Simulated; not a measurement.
## Single-point calculation of CoO (part 1 of 2)

CoO (R3m, 28 atoms in the cell), computed with DFT, PBE, plane waves, PAW, Ueff = 3.32 eV on Co d, spin-polarised.

The structure derives from a Materials Project entry. Figures and captions count atoms from 1; the log counts them from 0 in places.

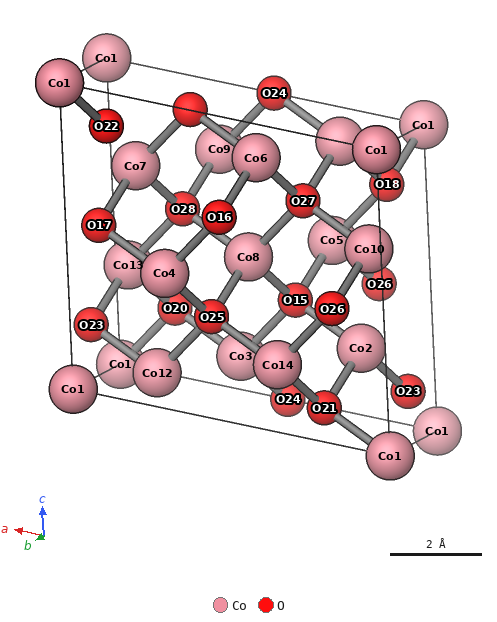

The input geometry (ball-and-stick view of the cell of the calculation, seen at an oblique angle; atoms are numbered from 1 in the order of the input). An atom can appear more than once, as a periodic image. Near neighbours in the periodic cell (some may lie outside the picture): Co has 4 O at 1.96 to 2.01 Å; O has 4 Co at 1.96 to 2.01 Å.

## The input
```yaml
crystal:
  lattice:
    - [-3.2732647869, 3.7796406117, 5.2804256535]
    - [-1.6366323935, -4.7245507647, 5.2804256535]
    - [4.9098971804, 0.9449101529, 5.2804256535]
  atoms:
    - { symbol: Co, position: [0.9994849438, 0.9994849438, 0.9994849438], spin: -2.64 }
    - { symbol: Co, position: [0.1423420867, 0.5709135153, 0.2851992296], spin: -2.64 }
    - { symbol: Co, position: [0.5709135153, 0.2851992296, 0.1423420867], spin: -2.64 }
    - { symbol: Co, position: [0.7137706581, 0.856627801, 0.4280563724], spin: -2.64 }
    - { symbol: Co, position: [0.2851992296, 0.1423420867, 0.5709135153], spin: -2.64 }
    - { symbol: Co, position: [0.4280563724, 0.7137706581, 0.856627801], spin: -2.64 }
    - { symbol: Co, position: [0.856627801, 0.4280563724, 0.7137706581], spin: -2.64 }
    - { symbol: Co, position: [0.4994850758, 0.4994850758, 0.4994850758], spin: 2.64 }
    - { symbol: Co, position: [0.6423422187, 0.0709136473, 0.7851993616], spin: 2.64 }
    - { symbol: Co, position: [0.0709136473, 0.7851993616, 0.6423422187], spin: 2.64 }
    - { symbol: Co, position: [0.2137707901, 0.356627933, 0.9280565044], spin: 2.64 }
    - { symbol: Co, position: [0.7851993616, 0.6423422187, 0.0709136473], spin: 2.64 }
    - { symbol: Co, position: [0.9280565044, 0.2137707901, 0.356627933], spin: 2.64 }
    - { symbol: Co, position: [0.356627933, 0.9280565044, 0.2137707901], spin: 2.64 }
    - { symbol: O, position: [0.3755146226, 0.3755146226, 0.3755146226] }
    - { symbol: O, position: [0.5183717655, 0.946943194, 0.6612289083] }
    - { symbol: O, position: [0.946943194, 0.6612289083, 0.5183717655] }
    - { symbol: O, position: [0.0898003369, 0.2326574798, 0.8040860512] }
    - { symbol: O, position: [0.6612289083, 0.5183717655, 0.946943194] }
    - { symbol: O, position: [0.8040860512, 0.0898003369, 0.2326574798] }
    - { symbol: O, position: [0.2326574798, 0.8040860512, 0.0898003369] }
    - { symbol: O, position: [0.8755147077, 0.8755147077, 0.8755147077] }
    - { symbol: O, position: [0.0183718506, 0.4469432791, 0.1612289934] }
    - { symbol: O, position: [0.4469432791, 0.1612289934, 0.0183718506] }
    - { symbol: O, position: [0.589800422, 0.7326575648, 0.3040861363] }
    - { symbol: O, position: [0.1612289934, 0.0183718506, 0.4469432791] }
    - { symbol: O, position: [0.3040861363, 0.589800422, 0.7326575648] }
    - { symbol: O, position: [0.7326575648, 0.3040861363, 0.589800422] }
basis:
  ecutwfc: 420
  xc_grid: 4
kpoints:
  mp_grid: { grid: [2, 2, 2], shift: [0.5, 0.5, 0.5] }
hamiltonian:
  xc: pbe
  hubbard: { sites: [{ species: Co, l: d, u_eff: 3.32 }] }
scf:
  occupations: { method: gaussian, width: 0.01 }
output:
  forces: true
  eigenvalues: true
  stress: true
magnetization:
  spin_polarized: true
```

Machine: 4 threads of Oxide Virtual Turin-like (Zen 5), 32 GiB of memory available, shared host.

Run as:
```bash
dft run input.yaml --threads 4 --pin off --max-ram 10240MiB --backend cpu --events-out ev --progress --plain --runs-dir out
```

## Output
```
Co: projections on atomic orbitals take those of the free atom [Ne] 3s2 3p6 3d7 4s2, of charge +0.00 (hamiltonian.pseudopotentials.projection_atoms); the dataset's partial waves leave at most 1.4e-6 of an orbital's norm unspanned inside its sphere
O: projections on atomic orbitals take those of the free atom [He] 2s2 2p4, of charge +0.00 (hamiltonian.pseudopotentials.projection_atoms); the dataset's partial waves leave at most 1.9e-8 of an orbital's norm unspanned inside its sphere
Engine: dft, x86_64-unknown-linux-gnu
Pseudopotentials: kind: paw
Pseudopotential: Co, paw, valence charge 17, recommended cutoff 420 eV (normal), Co.paw
Pseudopotential: O, paw, valence charge 6, recommended cutoff 420 eV (normal), O.paw
Functional definition: PBE
  parameter kappa = 0.804
  parameter beta = 0.06672455060314922
  exchange = pbe_x(kappa = kappa, mu = beta*pi^2/3)
  correlation = pbe_c(beta = beta)
Crystal: 28 atoms, lattice volume = 342.973 Å³
Basis set: ecut = 420 eV, 6737 PW (Γ), exchange–correlation on 200×200×200 points (64 copies of the dense FFT grid, shifted against one another)
Bands: 216, of which v1, the nominal top of the filled ones, is band 161 counted from 1 (160 counted from 0)
Symmetry: 21 space group operations
Space group: R3m (ITA 160), of the structure as read, at distance tolerance 7.0e-5 Å
Magnetic group: BNS 160.68 (UNI 1298), of the structure as read, at distance tolerance 7.0e-5 Å
k-points: 2 of 8 (time reversal used)
Non-local potential: Co, projectors of the file, l = 0: 3, l = 1: 2, l = 2: 3, l = 3: 1
Non-local potential: O, projectors of the file, l = 0: 2, l = 1: 2, l = 2: 1
PAW form: soft (Blöchl's): semilocal exchange-correlation on the pseudo side does not see the compensation charge
PAW one-centre angular grid: Co, 590 points (default); XC on 64 Gauss nodes
PAW one-centre angular grid: O, 110 points (default); XC on 64 Gauss nodes
Initial density: superposition of atomic densities (chi_scale 0.1, normalization cell, long waves kept (reshape's long-wave potential 0.00 eV rms))
Starting moments: Σ|m| = 36.96 μB on 14 of 28 sites
Starting magnetic order: antiferromagnet; a translation exchanges its spin sublattices: spin-degenerate at every k-point
Initial wavefunctions: pseudopotential atomic-orbital guess
Functional: x = pbe(κ = 0.804, μ = 0.2195149727645171), c = pbe(β = 0.06672455060314922)
WARN: the translation (0.5, 0.5, 0.5) carries every atom to within crystal.symmetry.tolerance of an atom of its element with the starting moment reversed, but both spin channels are solved: site 0 translated lies 2.29e-7 (fractional; 2.09e-6 Å) from site 7 (counted from 0 in this solve's list of atoms, which can differ from the deck's where the deck declares a space group, asks for a supercell or sets defects), and one channel is solved only where every such distance is under 5.68e-14 (fractional). A two-channel solve makes about twice the Hamiltonian applications of a one-channel solve. Where the deck types every atom, coordinates typed digit for digit as the partner's plus the translation, between 0 and 1 (0.2553 and 0.7553), lie under that distance; relaxed ones, or ones converted from Cartesian, may not. crystal.symmetry.spin_inversion_symmetry: false solves both channels without this notice (see the input reference for what else it changes)
SCF iter   1: F=—  HF=-79696.467555 eV  |F-HF|=—  |Δ(HF+E_count)|=         —  Δρ=2.11e-1 (↑2.11e-1 ↓2.11e-1)  dr2=3.87e2  dr2_m=2.95e1  M=0.000 μB ∫|m|=21.601 μB  β_m=0.30  ethr=3.10e-3  ⟨swp⟩=5.0  Hψ=2904  notcnv=0  defer=36
preconditioner: auto → Resta (q_TF=auto, 2.700 Å⁻¹)  ε∞=7.6  [insulator: Δε(μ)=0.223 eV  Ē_g=11.352 eV  σ=0.010 eV  W_gap=0.67  n_scr=100 (ndim 8)  ℏωp=29.1 eV  f_vac=0.000  D(μ)=77.13/eV (n_scr^D=1516)  ε∞_Penn≈7.6]
spin=Collinear: Resta preconditioning applied to the charge; magnetization (m = ρ↑ − ρ↓) channel mixes plain (no charge-response kernel on spin).
SCF iter   2: F=—  HF=-79668.627321 eV  |F-HF|=—  |Δ(HF+E_count)|=    2.78e1  Δρ=8.94e-2 (↑8.94e-2 ↓8.94e-2)  dr2=3.71e1  dr2_m=8.80e0  M=0.000 μB ∫|m|=37.785 μB  β_m=1.00  ethr=3.10e-3  ⟨swp⟩=3.0  Hψ=1876  notcnv=0  defer=196
SCF iter   3: F=—  HF=-79667.903632 eV  |F-HF|=—  |Δ(HF+E_count)|=   7.24e-1  Δρ=3.92e-2 (↑3.92e-2 ↓3.92e-2)  dr2=9.44e0  dr2_m=1.94e-1  M=0.000 μB ∫|m|=37.920 μB  β_m=0.30  ethr=3.10e-3  ⟨swp⟩=2.0  Hψ=1664  notcnv=0  defer=196
SCF iter   4: F=—  HF=-79677.788257 eV  |F-HF|=—  |Δ(HF+E_count)|=    9.88e0  Δρ=4.63e-2 (↑4.63e-2 ↓4.63e-2)  dr2=1.87e1  dr2_m=4.23e-1  M=0.000 μB ∫|m|=36.440 μB  β_m=0.30  ethr=2.93e-3  ⟨swp⟩=3.0  Hψ=1654  notcnv=0  defer=196
Mixer restart at iter 4: flushing history
spin-set hold released at iteration 4 (site moments contracting): the magnetisation degrees of freedom join the quasi-Newton model from the next iteration; the mixer history was flushed
SCF iter   5: F=—  HF=-79677.403772 eV  |F-HF|=—  |Δ(HF+E_count)|=   3.84e-1  Δρ=1.27e-2 (↑1.27e-2 ↓1.27e-2)  dr2=5.30e-1  dr2_m=2.87e-1  M=0.000 μB ∫|m|=38.170 μB  β_m=0.33  ethr=2.93e-3  ⟨swp⟩=3.0  Hψ=1524  notcnv=0  defer=196
SCF iter   6: F=—  HF=-79679.965338 eV  |F-HF|=—  |Δ(HF+E_count)|=    2.56e0  Δρ=1.07e-2 (↑1.07e-2 ↓1.07e-2)  dr2=3.70e-1  dr2_m=2.50e-1  M=0.000 μB ∫|m|=38.483 μB  β_m=0.38  ethr=1.65e-4  ⟨swp⟩=3.0  Hψ=958  notcnv=0  defer=196
SCF iter   7: F=—  HF=-79682.212768 eV  |F-HF|=—  |Δ(HF+E_count)|=    2.25e0  Δρ=5.68e-3 (↑5.68e-3 ↓5.68e-3)  dr2=1.06e-1  dr2_m=6.01e-2  M=0.000 μB ∫|m|=38.814 μB  β_m=0.57  ethr=1.15e-4  ⟨swp⟩=3.0  Hψ=1642  notcnv=0  defer=194
SCF iter   8: F=—  HF=-79682.663076 eV  |F-HF|=—  |Δ(HF+E_count)|=   4.50e-1  Δρ=1.46e-3 (↑1.46e-3 ↓1.46e-3)  dr2=9.15e-3  dr2_m=2.70e-3  M=0.000 μB ∫|m|=39.062 μB  β_m=0.74  ethr=3.30e-5  ⟨swp⟩=4.0  Hψ=1346  notcnv=0  defer=194
SCF iter   9: F=—  HF=-79682.670894 eV  |F-HF|=—  |Δ(HF+E_count)|=   7.82e-3  Δρ=4.35e-4 (↑4.35e-4 ↓4.35e-4)  dr2=1.72e-3  dr2_m=1.31e-4  M=0.000 μB ∫|m|=39.040 μB  β_m=0.87  ethr=2.84e-6  ⟨swp⟩=2.0  Hψ=1634  notcnv=0  defer=198
SCF iter  10: F=—  HF=-79682.672303 eV  |F-HF|=—  |Δ(HF+E_count)|=   1.41e-3  Δρ=1.82e-4 (↑1.80e-4 ↓1.82e-4)  dr2=2.77e-4  dr2_m=3.62e-5  M=0.000 μB ∫|m|=39.047 μB  β_m=0.93  ethr=5.34e-7  ⟨swp⟩=2.0  Hψ=1108  notcnv=0  defer=198
SCF iter  11: F=—  HF=-79682.672431 eV  |F-HF|=—  |Δ(HF+E_count)|=   1.28e-4  Δρ=7.22e-5 (↑7.22e-5 ↓7.05e-5)  dr2=3.21e-5  dr2_m=3.10e-6  M=0.000 μB ∫|m|=39.050 μB  β_m=0.97  ethr=8.60e-8  ⟨swp⟩=2.0  Hψ=1030  notcnv=0  defer=198
SCF iter  12: F=—  HF=-79682.672473 eV  |F-HF|=—  |Δ(HF+E_count)|=   4.23e-5  Δρ=4.20e-5 (↑4.20e-5 ↓2.54e-5)  dr2=3.59e-6  dr2_m=1.84e-6  M=0.000 μB ∫|m|=39.050 μB  β_m=0.98  ethr=9.96e-9  ⟨swp⟩=2.0  Hψ=1030  notcnv=0  defer=198
SCF iter  13: F=—  HF=-79682.672486 eV  |F-HF|=—  |Δ(HF+E_count)|=   1.29e-5  Δρ=4.29e-5 (↑3.71e-5 ↓4.29e-5)  dr2=9.71e-6  dr2_m=6.86e-7  M=0.000 μB ∫|m|=39.050 μB  β_m=0.99  ethr=1.12e-9  ⟨swp⟩=3.0  Hψ=1361  notcnv=0  defer=198
SCF iter  14: F=—  HF=-79682.672490 eV  |F-HF|=—  |Δ(HF+E_count)|=   4.58e-6  Δρ=2.92e-5 (↑2.92e-5 ↓2.56e-5)  dr2=4.10e-6  dr2_m=4.36e-7  M=0.000 μB ∫|m|=39.050 μB  β_m=1.00  ethr=1.12e-9  ⟨swp⟩=2.0  Hψ=1310  notcnv=0  defer=198
SCF iter  15: F=—  HF=-79682.672507 eV  |F-HF|=—  |Δ(HF+E_count)|=   1.63e-5  Δρ=1.77e-5 (↑1.77e-5 ↓1.72e-5)  dr2=1.52e-6  dr2_m=1.69e-7  M=0.000 μB ∫|m|=39.050 μB  β_m=1.00  ethr=1.12e-9  ⟨swp⟩=3.0  Hψ=1428  notcnv=0  defer=198
SCF iter  16: F=—  HF=-79682.672515 eV  |F-HF|=—  |Δ(HF+E_count)|=   8.30e-6  Δρ=1.60e-5 (↑1.60e-5 ↓1.55e-5)  dr2=1.61e-6  dr2_m=1.21e-7  M=0.000 μB ∫|m|=39.051 μB  β_m=0.89  ethr=4.73e-10  ⟨swp⟩=3.0  Hψ=1607  notcnv=0  defer=198
SCF iter  17: F=—  HF=-79682.672517 eV  |F-HF|=—  |Δ(HF+E_count)|=   1.53e-6  Δρ=7.14e-6 (↑6.85e-6 ↓7.14e-6)  dr2=3.27e-7  dr2_m=3.46e-8  M=0.000 μB ∫|m|=39.050 μB  β_m=0.94  ethr=4.73e-10  ⟨swp⟩=3.0  Hψ=1294  notcnv=0  defer=198
SCF iter  18: F=—  HF=-79682.672517 eV  |F-HF|=—  |Δ(HF+E_count)|=   5.86e-7  Δρ=3.88e-6 (↑3.67e-6 ↓3.88e-6)  dr2=1.16e-7  dr2_m=5.71e-9  M=0.000 μB ∫|m|=39.050 μB  β_m=0.84  ethr=3.11e-11  ⟨swp⟩=10.0  Hψ=3807  notcnv=0
SCF iter  19: F=-79682.672517 eV  HF=-79682.672517 eV  |F-HF|=7.14e-8  |Δ(HF+E_count)|=   4.41e-8  Δρ=3.08e-6 (↑3.08e-6 ↓2.77e-6)  dr2=8.94e-8  dr2_m=8.49e-10  M=0.000 μB ∫|m|=39.050 μB  ethr=3.11e-11  ⟨swp⟩=3.2  Hψ=2283  notcnv=0
SCF 1 converged in 19 iterations: F = -79682.672517 eV  dr2 = 8.94e-8
  greatest PAW one-centre occupation: 1.003 electrons in one spin orbital (limit 2), on the Co atom at site 6 (counted from 0), in its partial waves of l = 1
Symmetry: 1 space group operations
k-points: 4 of 8 (time reversal used)
Initial density: read from a saved state, or passed on in memory by an earlier SCF of this step, an earlier step, the calling program or the single point that the run made first
Starting moments: Σ|m| = 36.96 μB on 14 of 28 sites; this step starts from the density that it was given
Initial wavefunctions: those read from a saved state, or passed on in memory by an earlier step or the calling program
the translation (0.5, 0.5, 0.5) carries every atom to within crystal.symmetry.tolerance of an atom of its element with the starting moment reversed, but both spin channels are solved: the run starts from a saved state that isn't shown to keep it, or this solve from the single point that its walk made first
iter 1 solved again at ethr=2.78e-11 eV; its pass at ethr=3.11e-7 eV (dr2=8.94e-8 eV) is discarded
SCF iter   1: F=—  HF=-79682.672517 eV  |F-HF|=—  |Δ(HF+E_count)|=         —  Δρ=3.08e-6 (↑3.08e-6 ↓2.77e-6)  dr2=8.94e-8  dr2_m=8.47e-10  M=0.000 μB ∫|m|=39.050 μB  ethr=2.78e-11  ⟨swp⟩=1.0  Hψ=6564  notcnv=0
preconditioner: auto → Resta (q_TF=auto, 2.700 Å⁻¹)  ε∞=7.2  [insulator: Δε(μ)=1.814 eV  Ē_g=11.633 eV  σ=0.010 eV  W_gap=1.00  n_scr=100 (ndim 8)  ℏωp=29.1 eV  f_vac=0.060  D(μ)=0.00/eV (n_scr^D=0)  ε∞_Penn≈7.2]
spin=Collinear: Resta preconditioning applied to the charge; magnetization (m = ρ↑ − ρ↓) channel mixes plain (no charge-response kernel on spin).
SCF iter   2: F=—  HF=-79682.643012 eV  |F-HF|=—  |Δ(HF+E_count)|=   2.95e-2  Δρ=8.29e-4 (↑8.24e-4 ↓8.29e-4)  dr2=4.71e-3  dr2_m=4.18e-4  M=0.000 μB ∫|m|=39.046 μB  ethr=3.11e-7  ⟨swp⟩=1.0  Hψ=5898  notcnv=0
SCF iter   3: F=—  HF=-79682.672843 eV  |F-HF|=—  |Δ(HF+E_count)|=   2.98e-2  Δρ=4.45e-4 (↑4.45e-4 ↓4.45e-4)  dr2=1.80e-3  dr2_m=2.64e-5  M=0.000 μB ∫|m|=39.048 μB  ethr=3.11e-7  ⟨swp⟩=1.0  Hψ=4814  notcnv=0
SCF iter   4: F=—  HF=-79682.672511 eV  |F-HF|=—  |Δ(HF+E_count)|=   3.32e-4  Δρ=2.81e-5 (↑2.78e-5 ↓2.81e-5)  dr2=6.71e-6  dr2_m=2.48e-7  M=0.000 μB ∫|m|=39.050 μB  ethr=3.11e-7  ⟨swp⟩=1.0  Hψ=3518  notcnv=0
an SCF along what the orbitals of the run's state read of its open shells (or to have them read: on a GPU, or by another smearing), with 20 of the crystal's symmetry operations given up (4 k-points in place of 2), reached no lower state that the run goes on to. This is no proof of a minimum
SCF converged after 19 iterations
Magnetization: 0.0000 μB (161.0000 up, 161.0000 down)
Absolute magnetization: 39.0184 μB (∫|ρ↑−ρ↓|, with the PAW one-centre terms)
Spin contamination: 20.3527 ħ² per cell (⟨S²⟩ above its minimum at these occupations)
Per-site moments (μB) at R_I (Å): [(-2.39677082944685, 0.8100868238090047), (-2.396770829446851, 0.810086823809005), (-2.396770829446849, 0.8100868238090048), (-2.39677082944685, 0.8100868238090047), (-2.39677082944685, 0.8100868238090048), (-2.3967708294468513, 0.8100868238090053), (-2.396770829446849, 0.8100868238090047), (2.3967746598278437, 0.8100882423614105), (2.396774659827845, 0.8100882423614109), (2.3967746598278445, 0.8100882423614113), (2.3967746598278445, 0.8100882423614109), (2.396774659827845, 0.8100882423614109), (2.396774659827845, 0.8100882423614113), (2.3967746598278445, 0.8100882423614113), (-0.08813872154385069, 0.8100882423614105), (-0.0881387215438509, 0.8100882423614109), (-0.08813872154385091, 0.8100882423614113), (-0.08813872154385076, 0.8100882423614109), (-0.08813872154385093, 0.8100882423614109), (-0.0881387215438509, 0.8100882423614113), (-0.08813872154385098, 0.8100882423614113), (0.0881382792926336, 0.8100868238090047), (0.08813827929263345, 0.810086823809005), (0.08813827929263332, 0.8100868238090048), (0.0881382792926337, 0.8100868238090047), (0.08813827929263351, 0.8100868238090048), (0.08813827929263367, 0.8100868238090053), (0.08813827929263374, 0.8100868238090047)]
Free energy (F): -79682.672517 eV
Harris-Foulkes:  -79682.672517 eV  (|F-HF|=7.14e-8)
Internal energy: -79682.672517 eV  (E = F + TS)
E sigma→0 (E₀):  -79682.672517 eV
Fermi energy:    10.105259 eV
--- Per-component energies (eV) ---
  E_band       = -5607.091142
  E_kinetic    = 8636.052531
  E_local      = -55604.203355  (includes V_loc(G=0)·N_el)
  E_nonlocal   = 7182.038973
  E_hartree    = 22913.174285
  E_xc         = -3196.090458
  E_vxc        = -4105.331685  (∫ρ·V_xc dr)
  E_hubbard    = 8.833774  (on-site DFT+U / exact-exchange correction)
  E_vhub       = -152.297783  (the Hubbard potential's part of the band-sum identity)
  E_paw        = -23471.299572  (= ΣΔE_a)
  E_vpaw       = -7389.729238  (= ΣTr[D̂ρ^β])
  E_aug_tail   = 0.035784  (compensation charges beyond the density's cutoff)
  E_ewald      = -36151.214479
  E_smearing   = -0.000000  (= −TS)
  E_closure    = -0.000000  (closes the sum)
  Σ components = -79682.672517   (vs F -79682.672517, Δ=0.00e0)
```
